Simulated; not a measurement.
## What other settings do to the phonons of MgO2 (R-3m)

Which inputs matter for the phonons of MgO2 (R-3m), and which break the run?

Calculated with an electronic-structure code; DFT PBEsol+D3(BJ), scalar-relativistic, plane waves, PAW.

**1. The starting structure**

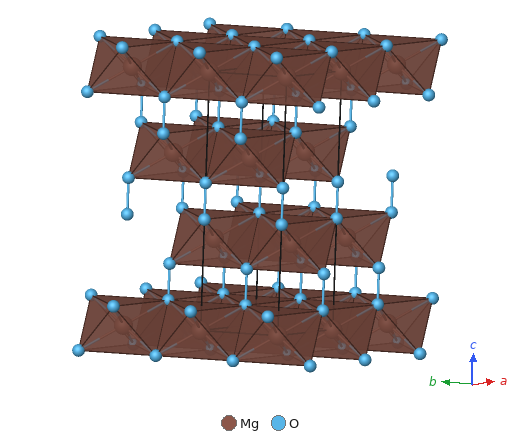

Start, viewed from a free direction; magnesium brown, oxygen blue. 2×2×1 cells are drawn. This picture shows the conventional cell, with its axes. Some periodic images of atoms are drawn too.

**2. Zone-centre response**

The cell comes from relaxations at this level that are not shown. The zone centre comes first: it holds the modes that light can see, as far as symmetry allows. The response to a homogeneous field gives the Born charges and the dielectric tensor, and its change with displacement the Raman tensors.

input.yaml reads:

```yaml
crystal:
  lattice:
    - [1.5715398684, 0.9073289661, 3.4449804859]
    - [-1.5715398684, 0.9073289661, 3.4449804859]
    - [0.0, -1.8146579321, 3.4449804859]
  atoms:
    - { symbol: Mg, position: [0.0, 0.0, 0.0] }
    - { symbol: O, position: [0.4291445267, 0.4291445267, 0.4291445267] }
    - { symbol: O, position: [0.5708554733, 0.5708554733, 0.5708554733] }
kpoints:
  mp_grid: { grid: [9, 9, 9] }
hamiltonian:
  xc: pbesol
  dispersion: d3bj
scf:
  occupations: { method: fixed }
output:
  eigenvalues: true
phonons:
  method: dfpt
  dielectric: true
  rigid_motions: translations
  raman: true
```

Started as:

```console
$ dft run input.yaml --threads 4 --pin off --max-ram 7168MiB --backend cpu --events-out ev --progress --plain --runs-dir out
```

Numbers of over 12 decimals in the logs are rounded to 6 here.

The log of the run:

```text
Engine: dft, aarch64-unknown-linux-gnu
Pseudopotentials: kind: paw
Pseudopotential: Mg, paw, valence charge 10, recommended cutoff 420 eV (normal), Mg.paw
Pseudopotential: O, paw, valence charge 6, recommended cutoff 420 eV (normal), O.paw
Functional definition: PBEsol
  exchange = pbesol_x
  correlation = pbesol_c
Crystal: 3 atoms, lattice volume = 29.473 Å³
Basis set: ecut = 420 eV, 575 PW (Γ), exchange–correlation on 54×54×54 points (8 copies of the dense FFT grid, shifted against one another)
Bands: 15, of which v1, the nominal top of the filled ones, is band 11 counted from 1 (10 counted from 0)
Symmetry: 12 space group operations
k-points: 205 of 729 (irreducible under 2 space group operations, time reversal used)
Non-local potential: Mg, projectors of the file, l = 0: 3, l = 1: 2, l = 2: 1
Non-local potential: O, projectors of the file, l = 0: 2, l = 1: 2, l = 2: 1
PAW form: soft (Blöchl's): semilocal exchange-correlation on the pseudo side does not see the compensation charge
PAW frozen core: Mg, regenerated for the run's functional, and the local potential with it (the file was generated under x = pbe(κ = 0.804, μ = 0.219515), c = pbe(β = 0.066725))
PAW frozen core: O, regenerated for the run's functional, and the local potential with it (the file was generated under x = pbe(κ = 0.804, μ = 0.219515), c = pbe(β = 0.066725))
PAW one-centre angular grid: Mg, 110 points (default); XC on 64 Gauss nodes
PAW one-centre angular grid: O, 110 points (default); XC on 64 Gauss nodes
Initial density: superposition of atomic densities (neutral atoms: chi_scale 0, normalization atom), corrected by the library's trained network
Initial wavefunctions: pseudopotential atomic-orbital guess
Functional: x = pbesol(κ = 0.804, μ = 0.123457), c = pbesol(β = 0.046)
SCF iter   1: F=—  HF=-3034.123692 eV  |F-HF|=—  |Δ(HF+E_count)|=         —  Δρ=1.39e-2  dr2=4.97e-2  ethr=1.77e-3  ⟨swp⟩=4.2  Hψ=14551  notcnv=0  defer=370
preconditioner: auto → none  [insulator: Δε(μ)=2.604 eV  Ē_g=16.660 eV  n_scr=8 (ndim 8)  ℏωp=25.6 eV  f_vac=0.033  ε∞_Penn≈3.4]
SCF iter   2: F=—  HF=-3034.109577 eV  |F-HF|=—  |Δ(HF+E_count)|=   1.41e-2  Δρ=5.12e-3  dr2=3.90e-3  ethr=2.26e-4  ⟨swp⟩=2.0  Hψ=6101  notcnv=0  defer=410
SCF iter   3: F=—  HF=-3034.108404 eV  |F-HF|=—  |Δ(HF+E_count)|=   1.17e-3  Δρ=1.44e-3  dr2=1.74e-4  ethr=1.77e-5  ⟨swp⟩=2.7  Hψ=4660  notcnv=0  defer=410
SCF iter   4: F=—  HF=-3034.108522 eV  |F-HF|=—  |Δ(HF+E_count)|=   1.18e-4  Δρ=2.01e-4  dr2=3.47e-6  ethr=7.91e-7  ⟨swp⟩=2.0  Hψ=5719  notcnv=0  defer=410
SCF iter   5: F=—  HF=-3034.108527 eV  |F-HF|=—  |Δ(HF+E_count)|=   5.28e-6  Δρ=2.05e-5  dr2=5.56e-8  ethr=1.58e-8  ⟨swp⟩=2.5  Hψ=5033  notcnv=0  defer=12
SCF iter   6: F=—  HF=-3034.108528 eV  |F-HF|=—  |Δ(HF+E_count)|=   9.08e-7  Δρ=4.34e-6  dr2=3.34e-9  ethr=2.53e-10  ⟨swp⟩=2.0  Hψ=5329  notcnv=0
SCF iter   7: F=-3034.108528 eV  HF=-3034.108528 eV  |F-HF|=3.18e-12  |Δ(HF+E_count)|=   2.25e-9  Δρ=8.26e-7  dr2=9.56e-11  ethr=1.00e-12  ⟨swp⟩=6.7  Hψ=18954  notcnv=0
SCF 1 converged in 7 iterations: F = -3034.108528 eV  dr2 = 9.56e-11
  greatest PAW one-centre occupation: 1.000 electrons in one spin orbital (limit 2), on the Mg atom at site 0 (counted from 0), in its partial waves of l = 0
NSCF: frozen V_eff on 10 k-points
DFPT response loops at Γ: preconditioner auto → none (the input reference at scf.mixing.eps_inf says where Resta's filter doesn't serve); β = 0.50; Broyden in place of MSR1
── the response to a field inside a basis, on 10×10×10 k-points: an SCF that follows is theirs, and a resumed run solves both again ──
Bands: 12, of which v1, the nominal top of the filled ones, is band 11 counted from 1 (10 counted from 0)
k-points: 110 of 1000
Initial density: handed on by an earlier stage of this run
Initial wavefunctions: pseudopotential atomic-orbital guess (no wavefunctions were taken with the density)
Eigensolver: Dense (110 Hₖ)
SCF iter   1: F=—  HF=-3034.114794 eV  |F-HF|=—  |Δ(HF+E_count)|=         —  Δρ=8.64e-4  dr2=3.17e-5  ethr=1.00e-1
preconditioner: auto → none  [insulator: Δε(μ)=2.598 eV  Ē_g=11.973 eV  n_scr=8 (ndim 8)  ℏωp=25.6 eV  f_vac=0.031  ε∞_Penn≈5.6]
SCF iter   2: F=—  HF=-3034.114809 eV  |F-HF|=—  |Δ(HF+E_count)|=   1.49e-5  Δρ=3.94e-4  dr2=8.27e-6  ethr=1.44e-7
SCF iter   3: F=—  HF=-3034.114816 eV  |F-HF|=—  |Δ(HF+E_count)|=   7.10e-6  Δρ=1.38e-4  dr2=1.84e-6  ethr=3.76e-8
SCF iter   4: F=—  HF=-3034.114816 eV  |F-HF|=—  |Δ(HF+E_count)|=   1.13e-7  Δρ=1.26e-5  dr2=1.15e-8  ethr=8.35e-9
SCF iter   5: F=—  HF=-3034.114816 eV  |F-HF|=—  |Δ(HF+E_count)|=   1.36e-8  Δρ=2.82e-6  dr2=7.91e-10  ethr=5.21e-11
SCF iter   6: F=-3034.114816 eV  HF=-3034.114816 eV  |F-HF|=4.55e-13  |Δ(HF+E_count)|=  6.66e-10  Δρ=1.24e-7  dr2=2.34e-12  ethr=3.60e-12
SCF 1 converged in 6 iterations: F = -3034.114816 eV  dr2 = 2.34e-12
DFPT response loops at Γ: mixed as the last ones told, above
DFPT response loops at Γ: mixed as the last ones told, above
SCF converged after 7 iterations
Free energy (F): -3034.108528 eV
Harris-Foulkes:  -3034.108528 eV  (|F-HF|=3.18e-12)
Internal energy: -3034.108528 eV  (E = F + TS)
E sigma→0 (E₀):  -3034.108528 eV
Fermi energy:    7.006118 eV
--- Per-component energies (eV) ---
  E_band       = -341.253383
  E_kinetic    = 427.206531
  E_local      = -2100.932553  (includes V_loc(G=0)·N_el)
  E_nonlocal   = 192.925443
  E_hartree    = 730.408119
  E_xc         = -175.023968
  E_vxc        = -225.030627  (∫ρ·V_xc dr)
  E_paw        = -584.828298  (= ΣΔE_a)
  E_vpaw       = -96.243116  (= ΣTr[D̂ρ^β])
  E_aug_tail   = 0.004907  (compensation charges beyond the density's cutoff)
  E_ewald      = -1523.545514
  E_disp       = -0.452634  (pairwise vdW)
  E_core_change = 0.129438  (= ΣΔE_core)
  E_smearing   = -0.000000  (= −TS)
  E_closure    = 0.000000  (closes the sum)
  Σ components = -3034.108528   (vs F -3034.108528, Δ=0.00e0)
--- Band table (eV; the first three rows and the last of 205) ---
  k-point 0: bands = [... 7 lower, 3.4756, 3.4756, 6.1582, 6.1582, 11.7400, 12.1428, 19.4166, 21.1276]
  k-point 1: bands = [... 7 lower, 3.1093, 3.4276, 6.0604, 6.1020, 11.9486, 12.4206, 19.4381, 20.8444]
  k-point 2: bands = [... 7 lower, 2.2706, 3.3109, 5.8815, 5.9624, 11.9204, 13.5314, 19.1602, 19.7035]
  k-point 204: bands = [... 7 lower, 2.7022, 2.8836, 6.6808, 6.9663, 9.7875, 12.4522, 17.0638, 20.3097]
--- Phonons (Γ-DFPT): 4 representative perturbations + reference, on 205 of 729 k-points (Σ response iterations 14) ---
  k mesh reduced under 2 symmetry operations, with k and −k counted as one. Each operation leaves every solved perturbation unchanged. A smaller set is not considered because the run solves the response to a homogeneous field
  ASR residual: 5.617e-4 → 0.000e0 eV/Å²; symmetrization residual: 5.967e-6 eV/Å²
  pairwise dispersion correction: d3bj (s6 = 1.0, s8 = 2.9491, a1 = 0.4466, a2_bohr = 6.1742), with the weights of each atom's references fixed at the reference crystal's, and the forces and stress that the weights' published response gives there kept as a pressure on the atom's counted neighbours (hamiltonian.dispersion)
  ASR residual per site (eV/Å²): 5.62e-4 1.91e-4 1.91e-4
  Γ frequencies (cm⁻¹): 0.00 0.00 0.00 306.36 306.36 388.88 425.34 425.34 966.68
  ε∞ (high-frequency dielectric tensor):
        2.799271     0.000000     0.000000
        0.000000     2.799271     0.000000
       -0.000000     0.000000     4.015649
  ε⁰ (static dielectric tensor: ions relaxed, cell fixed):
        5.503191    -0.000000    -0.000000
       -0.000000     5.503191     0.000000
       -0.000000     0.000000     7.415347
  ε⁰ − ε∞ (ionic part):
        2.703920    -0.000000    -0.000000
       -0.000000     2.703920     0.000000
       -0.000000     0.000000     3.399698
  softest optical mode at Γ: 306.36 cm⁻¹; the repairs (sum rule, projections) moved no ω² at Γ by more than (2.68 cm⁻¹)²
  Born effective charges Z* (e; rows j = field, columns β = displacement):
    site 0:
         2.01176    0.00000    0.00000
         0.00000    2.01176    0.00000
        -0.00000    0.00000    2.06244
    site 1:
        -1.00588   -0.00000   -0.00000
         0.00000   -1.00588   -0.00000
        -0.00000   -0.00000   -1.03122
    site 2:
        -1.00588    0.00000    0.00000
        -0.00000   -1.00588   -0.00000
         0.00000   -0.00000   -1.03122
  Z* charge neutrality: 2.081e-3 e pre-enforcement
  solved inside a basis spanned on kpoints, on 10×10×10 k-points: ε∞ is read to err by 1.0e-2, Z* by 1.2e-2 e (field_mesh: kpoints solves on kpoints); Z* is corrected for what the basis lacks
  Raman tensors (in the event stream and the table raman_tensors.tsv): an entry may err by 2.6e-2 Å², one of the second-order susceptibility by 4.8e-20 pm/V (basis, points and sum rule); their sum over the sites missed zero by 3.553e-15 Å² ahead of its enforcement
  optical modes at Γ without the LO–TO term, one row a degenerate level:
      ω (cm⁻¹)  modes    IR ((D/Å)²/amu)  static Raman (Å⁴/amu)  depolarisation
        306.36      2             0.0000                58.3365           0.750
        388.88      1             7.1045                 0.0000               —
        425.34      2            13.5194                 0.0000               —
        966.68      1             0.0000               698.0639           0.153
  optical modes at Γ + LO–TO along q̂ = [1.0000, 0.0000, 0.0000]:
      ω (cm⁻¹)  modes    IR ((D/Å)²/amu)  static Raman (Å⁴/amu)  depolarisation
        306.36      2             0.0000                58.3365           0.750
        388.88      1             7.1045                 0.0000               —
        425.34      1             6.7597                 0.0000               —
        596.37      1             6.7597                 0.0000               —
        966.68      1             0.0000               698.0639           0.153
  optical modes at Γ + LO–TO along q̂ = [0.0000, 1.0000, 0.0000]:
      ω (cm⁻¹)  modes    IR ((D/Å)²/amu)  static Raman (Å⁴/amu)  depolarisation
        306.36      2             0.0000                58.3365           0.750
        388.88      1             7.1045                 0.0000               —
        425.34      1             6.7597                 0.0000               —
        596.37      1             6.7597                 0.0000               —
        966.68      1             0.0000               698.0639           0.153
  optical modes at Γ + LO–TO along q̂ = [0.0000, 0.0000, 1.0000]:
      ω (cm⁻¹)  modes    IR ((D/Å)²/amu)  static Raman (Å⁴/amu)  depolarisation
        306.36      2             0.0000                58.3365           0.750
        425.34      2            13.5194                 0.0000               —
        528.45      1             7.1045                 0.0000               —
        966.68      1             0.0000               698.0639           0.153
```

It took 1.8 min on 4 threads of Arm Neoverse V1, shared host; peak memory 1 GiB.

In the SCF lines HF is the Harris–Foulkes energy and dr2 the Hartree energy of the density residual, in eV; the loop may stop once dr2 is under the threshold and the program's other checks hold. Hψ counts applications of the Hamiltonian.

Numbers from this step:

- gap on the k-mesh: 2.612 eV
- volume per atom: 9.824 Å³
- sum-rule residual before enforcement: 5.62e-4 eV/Å²
- miss of the charge sum rule: 0.002081 e
- estimated error of the dielectric tensor: 0.01004
- estimated error of the Born charges: 0.01168 e
- point group: -3m
- highest optical mode at the zone centre (no LO-TO term): 966.7 cm⁻¹
- lowest optical zone-centre mode: 306.4 cm⁻¹
- mean high-frequency dielectric constant: 3.205
- largest Born charge (third of the trace): 2.029 e
- mean static dielectric constant: 6.141
- top of the zone-centre spectrum with the field: 966.7 cm⁻¹

Without the LO-TO term. Patterns of degenerate modes are one choice out of their space. The modes at Γ (shares of kinetic energy by element, %):

```csv
mode,frequency (cm⁻¹),symmetry,Mg %,O %
1,0.0,acoustic,43,57
2,0.0,acoustic,43,57
3,0.0,acoustic,43,57
4,306.4,Eg,0,100
5,306.4,Eg,0,100
6,388.9,A2u,57,43
7,425.3,Eu,57,43
8,425.3,Eu,57,43
9,966.7,A1g,0,100
```

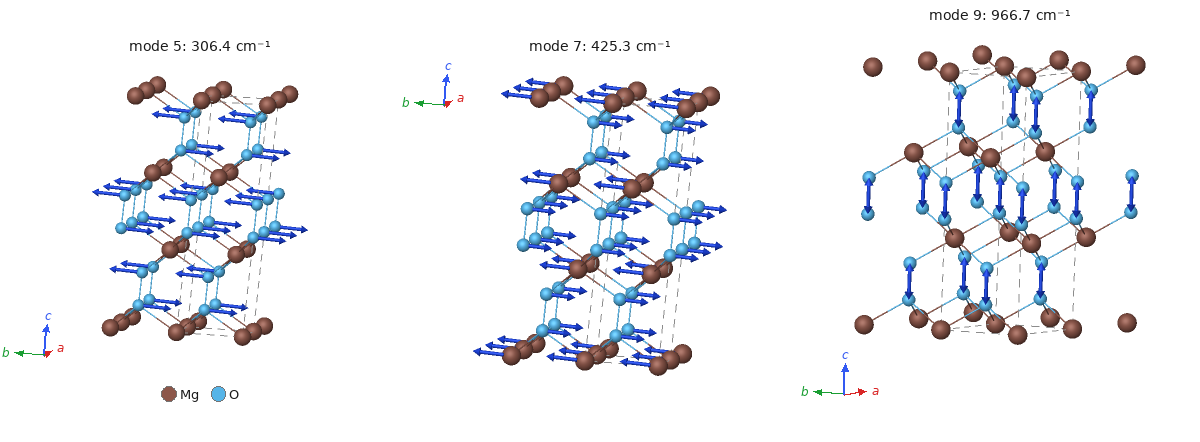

Displacement patterns of modes 5, 7 and 9 at Γ; arrows are exaggerated. Bonds to atoms that aren't drawn are left out. 2×2×1 conventional cells are drawn. Some periodic images of atoms are drawn too.

Before it was imposed, the acoustic sum rule was missed by 5.6e-4 eV/Å² and the charge sum rule by 0.0021 e. Small misses are needed for a sound result but don't prove that mesh and cutoff are converged. The lowest optical mode is real, 306 cm⁻¹.

**3. Phonons on a q mesh**

Stability and thermal properties need the whole zone. Linear response on a 3×3×3 q mesh gives force constants as far as a supercell of that size would, and the tensors from the zone-centre run are typed in so that the long-range dipole term is interpolated apart.

input.yaml, the sections that differ from step 2:

```yaml
phonons:
  method: dfpt
  qmesh: [3, 3, 3]
  temperatures: { t_max: 1000, t_step: 50 }
  qpath:
    path:
      - [[0.0, 0.0, 0.0], [0.5, 0.5, 0.5], [0.78708834, 0.21291166, 0.5]]
      - [[0.5, -0.21291166, 0.21291166], [0.5, 0.0, 0.0], [0.0, 0.0, 0.0], [0.35645583, -0.35645583, 0.0]]
      - [[0.64354417, 0.0, 0.35645583], [0.5, 0.0, 0.5], [0.0, 0.0, 0.0]]
    npoints: 10
  non_analytic_term:
    high_frequency_dielectric_tensor: [[2.7993, 0.0, 0.0], [0.0, 2.7993, 0.0], [0.0, 0.0, 4.0156]]
    born_effective_charges:
      - { species: Mg, tensor: [[2.0118, 0.0, 0.0], [0.0, 2.0118, 0.0], [0.0, 0.0, 2.0624]] }
      - { species: O, tensor: [[-1.0059, 0.0, 0.0], [0.0, -1.0059, 0.0], [0.0, 0.0, -1.0312]] }
      - { species: O, tensor: [[-1.0059, 0.0, 0.0], [0.0, -1.0059, 0.0], [0.0, 0.0, -1.0312]] }
    source: "zone-centre run at this cell"
# crystal, kpoints, hamiltonian, scf, output: as in step 2
```

The log of the run:

```text
Warning: phonons: the dynamical matrix that this run interpolates holds no multipole term above the dipole-dipole one, and a site of this crystal is no centre of inversion, so its interpolated transverse optical and acoustic branches and sound speeds can stay off near Gamma, and the density of states and the thermodynamics with them. What a run solves at a wave vector of phonons.qpoints, Gamma apart, where the deck admits one, is free of this, and under fd what a larger phonons.supercell samples
[...]
Crystal: 3 atoms, lattice volume = 29.473 Å³
Basis set: ecut = 420 eV, 575 PW (Γ), exchange–correlation on 54×54×54 points (8 copies of the dense FFT grid, shifted against one another)
Bands: 15, of which v1, the nominal top of the filled ones, is band 11 counted from 1 (10 counted from 0)
Symmetry: 12 space group operations
k-points: 85 of 729
[...]
SCF iter   1: F=—  HF=-3034.123689 eV  |F-HF|=—  |Δ(HF+E_count)|=         —  Δρ=1.39e-2  dr2=4.97e-2  ethr=1.77e-3  ⟨swp⟩=4.2  Hψ=6038  notcnv=0  defer=155
[...]
SCF iter   8: F=-3034.108528 eV  HF=-3034.108528 eV  |F-HF|=1.36e-12  |Δ(HF+E_count)|=  5.18e-11  Δρ=8.12e-8  dr2=8.07e-13  ethr=1.00e-12  ⟨swp⟩=7.0  Hψ=7024  notcnv=0
SCF 1 converged in 8 iterations: F = -3034.108528 eV  dr2 = 8.07e-13
[...]
NSCF: frozen V_eff on 85 k-points
[...]
DFPT response loops at q = (0, 0, 0) (fractional): preconditioner auto → none (the input reference at scf.mixing.eps_inf says where Resta's filter doesn't serve); β = 0.50; Broyden in place of MSR1
[...]
SCF converged after 8 iterations
Free energy (F): -3034.108528 eV
[...]
Internal energy: -3034.108528 eV  (E = F + TS)
E sigma→0 (E₀):  -3034.108528 eV
Fermi energy:    7.006116 eV
[...]
--- Band table (eV; the first three rows and the last of 85) ---
  k-point 0: bands = [... 7 lower, 3.4756, 3.4756, 6.1582, 6.1582, 11.7400, 12.1428, 19.4166, 21.1276]
  k-point 1: bands = [... 7 lower, 3.1093, 3.4276, 6.0604, 6.1020, 11.9486, 12.4206, 19.4381, 20.8444]
  k-point 2: bands = [... 7 lower, 2.2706, 3.3109, 5.8815, 5.9624, 11.9204, 13.5314, 19.1602, 19.7035]
  k-point 84: bands = [... 7 lower, 2.7022, 2.8836, 6.6808, 6.9663, 9.7875, 12.4523, 17.0638, 20.3097]
--- Phonons (Γ-DFPT): 4 representative perturbations + reference (Σ response iterations 14) ---
  ASR residual: 3.657e-5 → 0.000e0 eV/Å²; symmetrization residual: 6.105e-7 eV/Å²
[...]
ASR residual per site (eV/Å²): 3.66e-5 2.43e-5 2.43e-5
  Γ frequencies (cm⁻¹): 0.00 0.00 0.00 306.36 306.36 388.88 425.34 425.34 966.68
--- Phonons (arbitrary-q DFPT): 6 irreducible q on the 3×3×3 mesh ---
  q = [0.0000, 0.0000, 0.0000] (star 1, of the zone-centre solve; hermiticity 4.15e-8, symmetrization 2.29e-11): -0.00 0.00 0.00 306.36 306.36 388.88 425.34 425.34 966.68
  q = [0.0000, 0.0000, 0.3333] (star 6, 6 solved perturbations on 405 of 729 k-point pairs; hermiticity 1.70e-7, symmetrization 5.86e-13): 134.74 189.85 307.71 313.69 342.76 427.01 447.31 537.17 950.44
  q = [0.0000, 0.3333, 0.3333] (star 6, 4 solved perturbations in 2268 linear systems a pass and spin channel, the states on 729 of 729 k-point pairs; hermiticity 1.18e-7, symmetrization 2.13e-10): 159.92 198.18 325.89 345.84 377.08 406.67 433.60 496.29 931.11
[...]
sum rule: each row above includes the acoustic sum rule's correction from the zone centre's row sums; it moved no ω² by more than (0.64 cm⁻¹)²
  mesh force constants: q→R imaginary residual 0.00e0; ASR residual 3.657e-5 → 0.000e0 eV/Å²; symmetrization residual 2.656e-14 eV/Å²
  interpolated dispersion: 74 rows × 9 modes
  density of states and harmonic sums: on the 24×24×24 q-mesh, interpolated from the force constants of a 3×3×3 supercell (with the dipole–dipole term of supplied tensors)
  largest difference from the sums on the solved wave vectors: F 1.63e-2 eV, S 2.60e-5 and C_V 9.47e-6 eV/K
  zero-point energy: 0.228674 eV/cell   skipped modes (ω ≤ 0): 3   left out of the sums: 2.41e-5 of the cell's modes: C_V's classical limit lies that fraction below 3 k_B per atom; for a crystal, a wire or a layer, F and S can be off by more, and a phonons.interpolated_qmesh denser along its periods is the remedy for the sampling
```

The job ended after 2.7 min (4 threads; peak memory 1 GiB; 11 min of CPU time).

This step gave:

```
sum-rule residual before enforcement                       : 3.66e-5 eV/Å²
lowest frequency on the path                               : 0 cm⁻¹
highest frequency on the path or at a solved wavevector    : 966.7 cm⁻¹
mean frequency                                             : 409.9 cm⁻¹
Debye temperature (second moment)                          : 857 K
logarithmic mean frequency                                 : 362.4 cm⁻¹
lowest mode on the q mesh (acoustic modes at Γ apart)      : 90.12 cm⁻¹
zero-point energy per atom                                 : 76.22 meV
heat capacity at 300 K                                     : 18.18 J/(mol atoms K)
vibrational entropy at 300 K                               : 15.25 J/(mol atoms K)
edges of the widest gap between branches, on path and mesh : 596.4, 896.7 cm⁻¹
```

Frequencies (cm⁻¹) solved at each irreducible wavevector; negative means imaginary. Frequencies by wavevector, by row:

```csv
q in reciprocal lattice units,star,mode 1,mode 2,mode 3,mode 4,mode 5,mode 6,mode 7,mode 8,mode 9
0 0 0,1,0,0,0,306.4,306.4,388.9,425.3,425.3,966.7
0 0 0.3333,6,134.7,189.8,307.7,313.7,342.8,427,447.3,537.2,950.4
0 0.3333 0.3333,6,159.9,198.2,325.9,345.8,377.1,406.7,433.6,496.3,931.1
0 0.3333 -0.3333,6,230.2,302.2,325.3,343.3,387.8,409.5,459.7,465.5,931.4
0.3333 0.3333 0.3333,2,90.1,90.1,289.8,289.8,328.3,444.4,444.4,498.6,918.1
0.3333 0.3333 -0.3333,6,156.1,286.9,321.9,330.4,388.4,413.4,449.8,478.2,915.1
```

Symmetry leaves 6 wavevectors to solve. The lowest mode among them, the acoustic zeros apart, lies at q = (0.333, 0.333, 0.333) and is real, 90.1 cm⁻¹.

(Part 1 of 2 ends here.)

[Logs are printed without paths, hosts, clocks, repeated set-up lines and the standing remarks that a program may print on its own settings, such as how far it seeks lower states.]

[Hosts, paths, dates, database ids (printed as entryN), source tags and the programs' standing remarks are cut or masked in the printed files.]
